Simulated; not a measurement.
# Magnetic state of Tl2NiF4 from several starts

Wanted: the moments of Tl2NiF4 and the energy of each order that was tried.

Program: an electronic-structure code. Level of theory: PBEsol with U = 6 eV on Ni d; plane-wave spin-polarised DFT, collinear, default PAW files, self-consistent single point. Results are calculated unless marked as measured.

## (1) Set-up

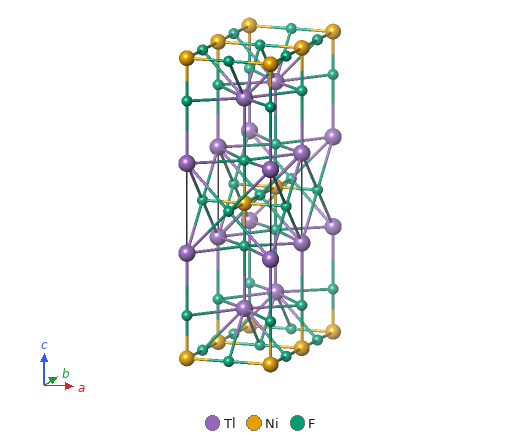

The starting structure, seen slightly off an axis (thallium purple, nickel orange, fluorine teal). 1×2×1 cells are drawn. This picture shows the conventional cell, with its axes. Some periodic images of atoms are drawn too.

## (2) Order 1, typed as ferro +

The density is converged from the given moments; the state reached depends on that start.

All moments start parallel, the simplest order.

input.yaml

```yaml
crystal:
  lattice:
    - [-2.02587001, 2.02587001, 6.94334045]
    - [2.02587001, -2.02587001, 6.94334045]
    - [2.02587001, 2.02587001, -6.94334045]
  atoms:
    - { symbol: Tl, position: [0.35042292, 0.35042292, 0.0] }
    - { symbol: Tl, position: [0.64957708, 0.64957708, 0.0] }
    - { symbol: Ni, position: [0.0, 0.0, 0.0], spin: 2.0 }
    - { symbol: F, position: [0.14268283, 0.14268283, 0.0] }
    - { symbol: F, position: [0.85731717, 0.85731717, 0.0] }
    - { symbol: F, position: [0.5, 0.0, 0.5] }
    - { symbol: F, position: [0.0, 0.5, 0.5] }
magnetization:
  spin_polarized: true
kpoints:
  mp_grid: { grid: [8, 8, 8] }
hamiltonian:
  xc: pbesol
  hubbard:
    sites: [{ species: Ni, l: d, u_eff: 6.0 }]
    projectors: ortho-atomic
scf:
  occupations: { method: fermi_dirac, width: 0.1 }
checkpoint:
  write: ground.run
  compress: false
  write_wavefunctions: false
  write_every: 100000
```

Command:

```
$ dft run input.yaml --threads 4 --pin off --max-ram 8192MiB --backend cpu --events-out ev --progress --plain --runs-dir out
```

Numbers of over 12 decimals in the logs are rounded to 6 here.

The log of the run:

```text
basis.fft_grid_basis auto: the FFT boxes are laid along the combinations [[1, 0, 1], [0, 1, 1], [0, 0, 1]] of the cell's own vectors, 4.052, 4.052 and 7.511 Å long. The dense box has 30×30×54 points. Along the cell's own vectors, as sized, it would have 54×54×54, 3.24 times as many. Of the 16 symmetry operations that the crystal satisfies within crystal.symmetry.tolerance (time reversal apart; of a slab, those that k [...]
Engine: dft, x86_64-unknown-linux-gnu
Pseudopotentials: kind: paw
Pseudopotential: Tl, paw, valence charge 13, recommended cutoff 420 eV (normal), Tl.paw
Pseudopotential: Ni, paw, valence charge 18, recommended cutoff 420 eV (normal), Ni.paw
Pseudopotential: F, paw, valence charge 7, recommended cutoff 420 eV (normal), F.paw
Functional definition: PBEsol
  exchange = pbesol_x
  correlation = pbesol_c
Crystal: 7 atoms, lattice volume = 113.986 Å³
Basis set: ecut = 420 eV, 2251 PW (Γ), FFT grids on a1+a3, a2+a3, a3
Bands: 45, of which v1, the nominal top of the filled ones, is band 36 counted from 1 (35 counted from 0)
Symmetry: 16 space group operations
Space group: I4/mmm (ITA 139), of the structure as read, at distance tolerance 4.8e-5 Å
Magnetic group: BNS 139.531 (UNI 1191), of the structure as read, at distance tolerance 4.8e-5 Å
k-points: 59 of 512
Non-local potential: Tl, projectors of the file, l = 0: 2, l = 1: 2, l = 2: 2, l = 3: 1
Non-local potential: Ni, projectors of the file, l = 0: 3, l = 1: 2, l = 2: 3, l = 3: 1
Non-local potential: F, projectors of the file, l = 0: 2, l = 1: 2, l = 2: 1
PAW form: soft (Blöchl's): semilocal exchange-correlation on the pseudo side does not see the compensation charge
PAW frozen core: Tl, regenerated for the run's functional, and the local potential with it (the file was generated under x = pbe(κ = 0.804, μ = 0.219515), c = pbe(β = 0.066725))
PAW frozen core: Ni, regenerated for the run's functional, and the local potential with it (the file was generated under x = pbe(κ = 0.804, μ = 0.219515), c = pbe(β = 0.066725))
PAW frozen core: F, regenerated for the run's functional, and the local potential with it (the file was generated under x = pbe(κ = 0.804, μ = 0.219515), c = pbe(β = 0.066725))
PAW one-centre angular grid: Tl, 590 points (default); XC on 64 Gauss nodes
PAW one-centre angular grid: Ni, 590 points (default); XC on 64 Gauss nodes
PAW one-centre angular grid: F, 110 points (default); XC on 64 Gauss nodes
Initial density: superposition of atomic densities (chi_scale 0.1, normalization cell, long waves kept (reshape's long-wave potential 0.90 eV rms))
Starting moments: Σ|m| = 2 μB on 1 of 7 sites
Initial wavefunctions: pseudopotential atomic-orbital guess
Functional: x = pbesol(κ = 0.804, μ = 0.123457), c = pbesol(β = 0.046)
SCF iter   1: F=—  HF=-31618.055148 eV  |F-HF|=—  |Δ(HF+E_count)|=         —  Δρ=2.49e-1 (↑1.39e-1 ↓2.49e-1)  dr2=1.36e2  dr2_m=6.92e0  M=0.417 μB ∫|m|=0.439 μB  β_m=0.30  ethr=3.10e-3  ⟨swp⟩=7.5  Hψ=20577  notcnv=0  defer=7
preconditioner: auto → Kerker (q_TF=auto, 2.527 Å⁻¹)  [metal: Δε(μ)=0.011 eV  Ē_g=13.989 eV  σ=0.100 eV  W_gap=0.03  n_scr=32 (ndim 8)  ℏωp=27.8 eV  f_vac=0.021  D(μ)=5.47/eV (n_scr^D=50)]
spin=Collinear: Kerker preconditioning applied to the charge; magnetization (m = ρ↑ − ρ↓) channel mixes plain (no charge-response kernel on spin).
SCF iter   2: F=—  HF=-31597.747897 eV  |F-HF|=—  |Δ(HF+E_count)|=    2.03e1  Δρ=5.77e-2 (↑3.23e-2 ↓5.77e-2)  dr2=7.60e0  dr2_m=5.72e-1  M=1.973 μB ∫|m|=1.980 μB  β_m=1.00  ethr=3.10e-3  ⟨swp⟩=4.0  Hψ=14296  notcnv=0  defer=227
SCF iter   3: F=—  HF=-31597.102136 eV  |F-HF|=—  |Δ(HF+E_count)|=   6.46e-1  Δρ=2.76e-2 (↑2.24e-2 ↓2.76e-2)  dr2=3.99e0  dr2_m=3.29e-2  M=1.996 μB ∫|m|=2.032 μB  β_m=1.00  ethr=3.10e-3  ⟨swp⟩=2.4  Hψ=11350  notcnv=0  defer=227
SCF iter   4: F=—  HF=-31597.146664 eV  |F-HF|=—  |Δ(HF+E_count)|=   4.45e-2  Δρ=1.26e-2 (↑1.26e-2 ↓1.18e-2)  dr2=1.56e0  dr2_m=1.37e-2  M=2.000 μB ∫|m|=2.042 μB  β_m=0.30  ethr=3.10e-3  ⟨swp⟩=2.6  Hψ=11321  notcnv=0  defer=240
Mixer restart at iter 4: flushing history
spin-set hold released at iteration 4 (site moments contracting): the magnetisation degrees of freedom join the quasi-Newton model from the next iteration; the mixer history was flushed
SCF iter   5: F=—  HF=-31597.567267 eV  |F-HF|=—  |Δ(HF+E_count)|=   4.21e-1  Δρ=1.26e-2 (↑8.88e-3 ↓1.26e-2)  dr2=1.26e0  dr2_m=2.68e-2  M=2.000 μB ∫|m|=2.045 μB  β_m=0.65  ethr=2.16e-3  ⟨swp⟩=1.5  Hψ=5398  notcnv=0  defer=240
SCF iter   6: F=—  HF=-31598.023135 eV  |F-HF|=—  |Δ(HF+E_count)|=   4.56e-1  Δρ=1.02e-2 (↑1.02e-2 ↓8.73e-3)  dr2=5.65e-1  dr2_m=8.78e-4  M=2.000 μB ∫|m|=2.037 μB  β_m=0.58  ethr=1.75e-3  ⟨swp⟩=3.3  Hψ=10385  notcnv=0  defer=226
SCF iter   7: F=—  HF=-31597.846526 eV  |F-HF|=—  |Δ(HF+E_count)|=   1.77e-1  Δρ=2.99e-3 (↑2.99e-3 ↓2.96e-3)  dr2=2.45e-1  dr2_m=2.51e-4  M=2.000 μB ∫|m|=2.036 μB  β_m=0.79  ethr=7.84e-4  ⟨swp⟩=3.1  Hψ=11494  notcnv=0  defer=190
SCF iter   8: F=—  HF=-31597.812707 eV  |F-HF|=—  |Δ(HF+E_count)|=   3.38e-2  Δρ=2.24e-3 (↑2.07e-3 ↓2.24e-3)  dr2=9.56e-2  dr2_m=6.21e-5  M=2.000 μB ∫|m|=2.033 μB  β_m=0.88  ethr=3.41e-4  ⟨swp⟩=2.0  Hψ=5842  notcnv=0  defer=190
SCF iter   9: F=—  HF=-31597.785818 eV  |F-HF|=—  |Δ(HF+E_count)|=   2.69e-2  Δρ=2.13e-3 (↑2.13e-3 ↓1.98e-3)  dr2=1.93e-2  dr2_m=2.54e-5  M=2.000 μB ∫|m|=2.034 μB  β_m=0.76  ethr=1.33e-4  ⟨swp⟩=2.4  Hψ=8461  notcnv=0  defer=173
SCF iter  10: F=—  HF=-31597.782754 eV  |F-HF|=—  |Δ(HF+E_count)|=   3.06e-3  Δρ=7.19e-4 (↑5.92e-4 ↓7.19e-4)  dr2=3.05e-3  dr2_m=2.97e-5  M=2.000 μB ∫|m|=2.034 μB  β_m=0.88  ethr=2.67e-5  ⟨swp⟩=2.1  Hψ=8950  notcnv=0  defer=168
SCF iter  11: F=—  HF=-31597.783411 eV  |F-HF|=—  |Δ(HF+E_count)|=   6.58e-4  Δρ=4.66e-4 (↑2.88e-4 ↓4.66e-4)  dr2=7.15e-4  dr2_m=2.17e-5  M=2.000 μB ∫|m|=2.035 μB  β_m=0.89  ethr=4.23e-6  ⟨swp⟩=2.2  Hψ=8374  notcnv=0  defer=167
SCF iter  12: F=—  HF=-31597.783461 eV  |F-HF|=—  |Δ(HF+E_count)|=   4.95e-5  Δρ=2.33e-4 (↑1.30e-4 ↓2.33e-4)  dr2=1.07e-4  dr2_m=9.15e-6  M=2.000 μB ∫|m|=2.035 μB  β_m=0.86  ethr=9.94e-7  ⟨swp⟩=2.0  Hψ=7594  notcnv=0  defer=167
SCF iter  13: F=—  HF=-31597.783467 eV  |F-HF|=—  |Δ(HF+E_count)|=   5.72e-6  Δρ=8.34e-5 (↑8.34e-5 ↓7.39e-5)  dr2=1.72e-5  dr2_m=6.65e-8  M=2.000 μB ∫|m|=2.035 μB  β_m=0.86  ethr=1.49e-7  ⟨swp⟩=2.0  Hψ=8919  notcnv=0  defer=167
SCF iter  14: F=—  HF=-31597.783469 eV  |F-HF|=—  |Δ(HF+E_count)|=   1.89e-6  Δρ=1.81e-5 (↑1.81e-5 ↓1.58e-5)  dr2=1.47e-6  dr2_m=9.70e-9  M=2.000 μB ∫|m|=2.035 μB  β_m=0.93  ethr=2.38e-8  ⟨swp⟩=2.0  Hψ=9007  notcnv=0  defer=167
SCF iter  15: F=—  HF=-31597.783469 eV  |F-HF|=—  |Δ(HF+E_count)|=   8.82e-7  Δρ=6.13e-6 (↑6.13e-6 ↓5.52e-6)  dr2=1.57e-7  dr2_m=3.04e-10  M=2.000 μB ∫|m|=2.035 μB  β_m=0.94  ethr=2.05e-9  ⟨swp⟩=2.0  Hψ=8202  notcnv=0  defer=167
SCF iter  16: F=-31597.783469 eV  HF=-31597.783469 eV  |F-HF|=5.59e-8  |Δ(HF+E_count)|=   7.00e-8  Δρ=6.15e-6 (↑4.81e-6 ↓6.15e-6)  dr2=8.26e-8  dr2_m=9.43e-10  M=2.000 μB ∫|m|=2.035 μB  ethr=1.39e-10  ⟨swp⟩=3.0  Hψ=12727  notcnv=0
SCF 1 converged in 16 iterations: F = -31597.783469 eV  dr2 = 8.26e-8
  greatest PAW one-centre occupation: 1.002 electrons in one spin orbital (limit 2), on the Ni atom at site 2 (counted from 0), in its partial waves of l = 1
Symmetry: 8 space group operations
k-points: 78 of 512
Initial density: read from a saved state, or passed on in memory by an earlier SCF of this step, an earlier step, the calling program or the single point that the run made first
Starting moments: Σ|m| = 2 μB on 1 of 7 sites; this step starts from the density that it was given
Initial wavefunctions: those read from a saved state, or passed on in memory by an earlier step or the calling program
iter 1 solved again at ethr=1.15e-10 eV; its pass at ethr=1.39e-6 eV (dr2=8.27e-8 eV) is discarded
SCF iter   1: F=—  HF=-31597.783469 eV  |F-HF|=—  |Δ(HF+E_count)|=         —  Δρ=6.17e-6 (↑4.81e-6 ↓6.17e-6)  dr2=8.28e-8  dr2_m=9.53e-10  M=2.000 μB ∫|m|=2.035 μB  ethr=1.15e-10  ⟨swp⟩=1.0  Hψ=31525  notcnv=0
preconditioner: auto → Resta (q_TF=auto, 2.527 Å⁻¹)  ε∞=4.9  [insulator: Δε(μ)=3.253 eV  Ē_g=14.172 eV  σ=0.100 eV  W_gap=1.00  n_scr=32 (ndim 8)  ℏωp=27.8 eV  f_vac=0.053  D(μ)=0.00/eV (n_scr^D=0)  ε∞_Penn≈4.9]
spin=Collinear: Resta preconditioning applied to the charge; magnetization (m = ρ↑ − ρ↓) channel mixes plain (no charge-response kernel on spin).
an SCF along what the orbitals of the run's state read of its open shells (or to have them read: on a GPU, or by another smearing), with 8 of the crystal's symmetry operations given up (78 k-points in place of 59), reached no lower state that the run goes on to. This is no proof of a minimum
SCF converged after 16 iterations
Magnetization: 2.0000 μB (37.0000 up, 35.0000 down)
Absolute magnetization: 2.0334 μB (∫|ρ↑−ρ↓|, with the PAW one-centre terms)
Spin contamination: 0.0016 ħ² per cell (⟨S²⟩ above its minimum at these occupations)
Per-site moments (μB) at R_I (Å): [(0.00123383, 1.182477), (0.00123383, 1.182477), (1.740960, 0.817324), (0.031443, 0.817324), (0.031443, 0.817324), (0.050387, 0.835671), (0.050387, 0.835671)]
Free energy (F): -31597.783469 eV
Harris-Foulkes:  -31597.783469 eV  (|F-HF|=5.59e-8)
Internal energy: -31597.783469 eV  (E = F + TS)
E sigma→0 (E₀):  -31597.783469 eV
Entropy (-TS):   -0.000000 eV (-0.000 meV/atom)
Fermi energy:    7.441266 eV
--- Per-component energies (eV) ---
  E_band       = -622.236849
  E_kinetic    = 1758.501520
  E_local      = -10137.001542  (includes V_loc(G=0)·N_el)
  E_nonlocal   = 1579.314976
  E_hartree    = 4160.426194
  E_xc         = -853.437623
  E_vxc        = -794.413735  (∫ρ·V_xc dr)
  E_hubbard    = 0.637941  (on-site DFT+U / exact-exchange correction)
  E_vhub       = -23.355540  (the Hubbard potential's part of the band-sum identity)
  E_paw        = -22400.528915  (= ΣΔE_a)
  E_vpaw       = -1326.154451  (= ΣTr[D̂ρ^β])
  E_aug_tail   = 0.008963  (compensation charges beyond the density's cutoff)
  E_ewald      = -5706.148571
  E_core_change = 0.443589  (= ΣΔE_core)
  E_smearing   = -0.000000  (= −TS)
  E_closure    = -0.000000  (closes the sum)
  Σ components = -31597.783469   (vs F -31597.783469, Δ=0.00e0)
Occupation matrices written to <dir>
```

Wall time 20 s (4 threads of Intel Xeon Platinum 8488C (Sapphire Rapids), shared host); peak memory 1.6 GiB; 52 s of CPU time.

Site moment by atom:

| atom | site moment (μB) |
| --- | --- |
| Tl1 | 0.00 |
| Tl2 | 0.00 |
| Ni3 | 1.74 |
| F4 | 0.03 |
| F5 | 0.03 |
| F6 | 0.05 |
| F7 | 0.05 |

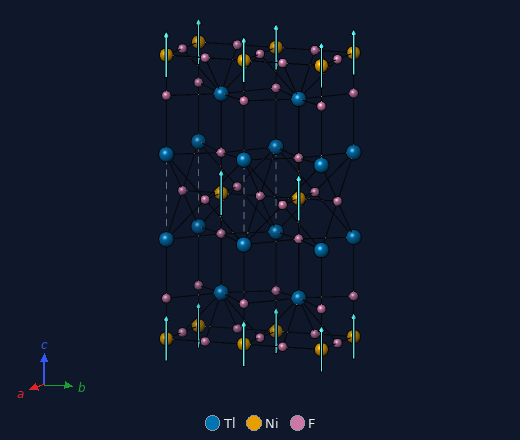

Site moment as arrows, the longest 1.74 μB. Up and down stand for the sign. Arrows give size and sign along the axis of quantisation, drawn up and down the page. 1×2×1 conventional cells are drawn. Some periodic images of atoms are drawn too.

The run ends ferromagnetic, with moments up to 1.74 μB.

## (3) Order 2, typed as antiferro q=(0,0,1/2) +−

Wavevectors q are in fractions of the reciprocal vectors of the first cell as typed.

Now an order with opposed moments, at the same cutoff and smearing.

The shells start from the occupation matrices of the lowest run so far, in the hope that the orders share one orbital state.

The cell is doubled to 14 atoms to hold this order.

input.yaml

```yaml
crystal:
  lattice:
    - [-2.02587001, 2.02587001, 6.94334045]
    - [2.02587001, -2.02587001, 6.94334045]
    - [4.05174002, 4.05174002, -13.8866809]
  atoms:
    - { symbol: Tl, position: [0.35042292, 0.35042292, 0.0] }
    - { symbol: Tl, position: [0.35042292, 0.35042292, 0.5] }
    - { symbol: Tl, position: [0.64957708, 0.64957708, 0.0] }
    - { symbol: Tl, position: [0.64957708, 0.64957708, 0.5] }
    - { symbol: Ni, position: [0.0, 0.0, 0.0], spin: 2.0 }
    - { symbol: Ni, position: [0.0, 0.0, 0.5], spin: -2.0 }
    - { symbol: F, position: [0.14268283, 0.14268283, 0.0] }
    - { symbol: F, position: [0.14268283, 0.14268283, 0.5] }
    - { symbol: F, position: [0.85731717, 0.85731717, 0.0] }
    - { symbol: F, position: [0.85731717, 0.85731717, 0.5] }
    - { symbol: F, position: [0.5, 0.0, 0.25] }
    - { symbol: F, position: [0.5, 0.0, 0.75] }
    - { symbol: F, position: [0.0, 0.5, 0.25] }
    - { symbol: F, position: [0.0, 0.5, 0.75] }
magnetization:
  spin_polarized: true
kpoints:
  mp_grid: { grid: [8, 8, 4] }
hamiltonian:
  xc: pbesol
  hubbard:
    occupation_matrices:
      a2_more:
        matrix:
          - [0.9969, 0.0, 0.0, 0.0, 0.0]
          - [0.0, 0.998, 0.0, 0.0, 0.0]
          - [0.0, 0.0, 0.998, 0.0, 0.0]
          - [0.0, 0.0, 0.0, 0.9977, 0.0]
          - [0.0, 0.0, 0.0, 0.0, 0.998]
      a2_less:
        matrix:
          - [0.1293, 0.0, 0.0, 0.0, 0.0]
          - [0.0, 0.998, 0.0, 0.0, 0.0]
          - [0.0, 0.0, 0.998, 0.0, 0.0]
          - [0.0, 0.0, 0.0, 0.0952, 0.0]
          - [0.0, 0.0, 0.0, 0.0, 0.998]
    sites:
      - { site: 4, l: d, u_eff: 6.0, starting_ns: [{ spin: up, occupation_matrix: a2_more }, { spin: down, occupation_matrix: a2_less }] }
      - { site: 5, l: d, u_eff: 6.0, starting_ns: [{ spin: up, occupation_matrix: a2_less }, { spin: down, occupation_matrix: a2_more }] }
    projectors: ortho-atomic
scf:
  occupations: { method: fermi_dirac, width: 0.1 }
  lower_state_search: "off"
checkpoint:
  write: ground.run
  compress: false
  write_wavefunctions: false
  write_every: 100000
```

The log of the run:

```text
[...]
Crystal: 14 atoms, lattice volume = 227.972 Å³
Basis set: ecut = 420 eV, 4493 PW (Γ), FFT grids on a1+a2+a3, a2, −a1+a2
Bands: 89, of which v1, the nominal top of the filled ones, is band 72 counted from 1 (71 counted from 0)
Symmetry: 8 space group operations
[...]
k-points: 55 of 256
[...]
Starting moments: Σ|m| = 4 μB on 2 of 14 sites
Starting magnetic order: antiferromagnet; a translation exchanges its spin sublattices: spin-degenerate at every k-point
[...]
SCF iter   1: F=—  HF=-63232.146216 eV  |F-HF|=—  |Δ(HF+E_count)|=         —  Δρ=1.89e-1 (↑1.89e-1 ↓1.89e-1)  dr2=2.47e2  dr2_m=1.07e1  M=0.000 μB ∫|m|=0.952 μB  β_m=0.30  ethr=3.10e-3  ⟨swp⟩=4.8  Hψ=16650  notcnv=0  defer=128
[...]
SCF iter  13: F=-63195.657538 eV  HF=-63195.657538 eV  |F-HF|=1.02e-8  |Δ(HF+E_count)|=   4.83e-7  Δρ=2.13e-6 (↑2.13e-6 ↓2.13e-6)  dr2=8.19e-8  dr2_m=6.74e-11  M=0.000 μB ∫|m|=3.903 μB  ethr=6.94e-11  ⟨swp⟩=2.0  Hψ=12100  notcnv=0
SCF 1 converged in 13 iterations: F = -63195.657538 eV  dr2 = 8.19e-8
[...]
SCF converged after 13 iterations
Magnetization: 0.0000 μB (72.0000 up, 72.0000 down)
Absolute magnetization: 3.9011 μB (∫|ρ↑−ρ↓|, with the PAW one-centre terms)
[...]
Per-site moments (μB) at R_I (Å): [(0.00150242, 1.182477), (-0.00150242, 1.182477), (0.00150242, 1.182477), (-0.00150242, 1.182477), (1.718575, 0.817324), (-1.718575, 0.817324), (0.027971, 0.817324), (-0.027971, 0.817324), (0.027971, 0.817324), (-0.027971, 0.817324), (-1.4546570955727056e-16, 0.835671), (1.529364191729851e-16, 0.835671), (2.289369393070256e-16, 0.835671), (-2.1155664579179383e-16, 0.835671)]
Free energy (F): -63195.657538 eV
[...]
Internal energy: -63195.657538 eV  (E = F + TS)
E sigma→0 (E₀):  -63195.657538 eV
Entropy (-TS):   -0.000000 eV (-0.000 meV/atom)
Fermi energy:    7.439478 eV
[...]
--- Specified on-site occupations, and those of the state reported ---
  electrons in the specified blocks: 16.4142 specified, 16.4503 found
  site 4 (l=d) ↓: largest change of an orbital's occupation 0.0133; electrons 3.2185 specified, 3.2360 found; spectral distance 0.0140
  site 5 (l=d) ↑: largest change of an orbital's occupation 0.0133; electrons 3.2185 specified, 3.2360 found; spectral distance 0.0140
[...]
Occupation matrices written to <dir>
```

Run time: 18 s. Hardware: 4 threads; peak memory 2.1 GiB; 69 s of CPU time.

Site moment by atom:

| atom | site moment (μB) |
| --- | --- |
| Tl1 | 0.00 |
| Tl2 | 0.00 |
| Tl3 | 0.00 |
| Tl4 | 0.00 |
| Ni5 | 1.72 |
| Ni6 | -1.72 |
| F7 | 0.03 |
| F8 | -0.03 |
| F9 | 0.03 |
| F10 | -0.03 |
| F11 | 0.00 |
| F12 | 0.00 |
| F13 | 0.00 |
| F14 | 0.00 |

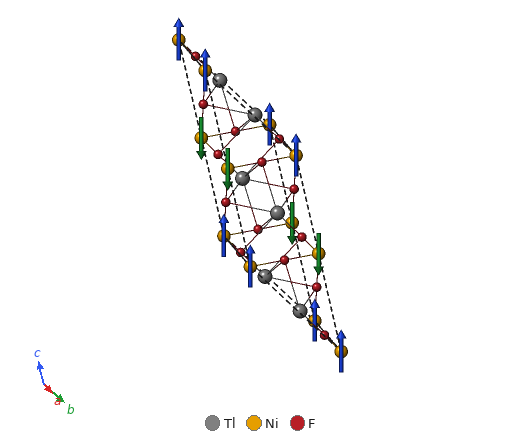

Site moment as arrows, the longest 1.72 μB. Up and down stand for the sign. Arrows give size and sign along the axis of quantisation, drawn up and down the page. The two directions have two colours. Some periodic images of atoms are drawn too.

The run ends antiferromagnetic, with moments up to 1.72 μB, 6.47 meV an atom below the first run in free energy.

[end of part 1 of 2]

[Logs and program files are shortened in this print: banners, set-up blocks, solver, clock and traceback lines can be left out without a mark of their own.]

[Logs are printed without paths, hosts, clocks, repeated set-up lines and the standing remarks that a program may print on its own settings, such as how far it seeks lower states.]

[Hosts, paths, dates, database ids (printed as entryN), source tags and the programs' standing remarks are cut or masked in the printed files.]

[Where a cell is said to come from a database of computed structures, the database is the Materials Project.]
